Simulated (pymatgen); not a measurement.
# X-ray and neutron powder patterns of Fe₃RhN

Fe₃RhN (space group Pm3̄m, No. 221), a = 3.839 Å (computed by DFT). Both patterns were computed from this one structure by kinematic theory, for Cu Kα₁ radiation (1.5406 Å) and neutrons of 2.41 Å (nuclear scattering alone). The axis d doesn’t depend on the wavelength, so lines of the same planes stand at the same place.

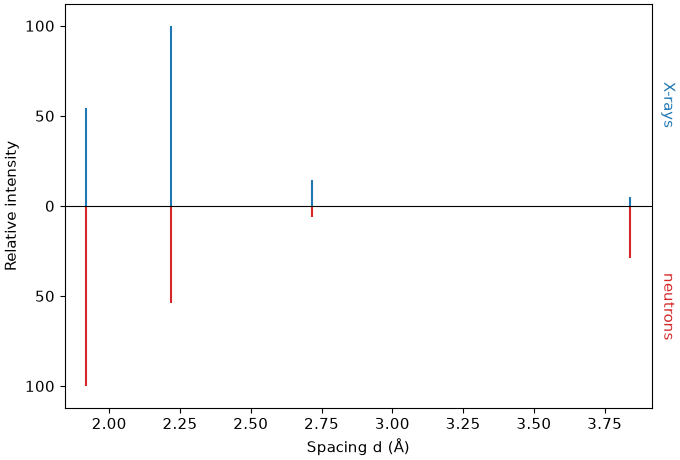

In the range that both cover, (111) (d = 2.217 Å) is the strongest line with X-rays and (200) (d = 1.920 Å) with neutrons. (200) goes from 54 % with X-rays to 100 % with neutrons. (111) goes from 100 % with X-rays to 54 % with neutrons. X-rays scatter from electrons, so Rh with 45 of them outweighs N with 7, and the atoms' scattering falls off towards small d. Neutrons scatter from nuclei, without such a fall-off, and with scattering lengths that have nothing to do with the number of electrons: 5.9 fm for Rh, 9.4 fm for Fe and 9.4 fm for N. The X-ray pattern was computed with B factors of 0.8 to 1.5 Å², the neutron pattern with the atoms at rest. Both patterns are scaled to their strongest line in the range shown; lines under about 1 % are missing. The structure is taken as given: this run doesn't tell whether it is the form that the compound takes at room conditions.

Run times and hardware (pymatgen, Fe3RhN), all on 1 thread of Arm Neoverse V2, shared host:

| run | wall time |
| --- | --- |
| X-ray powder pattern | 1.2 s |
| neutron powder pattern | 1.3 s |
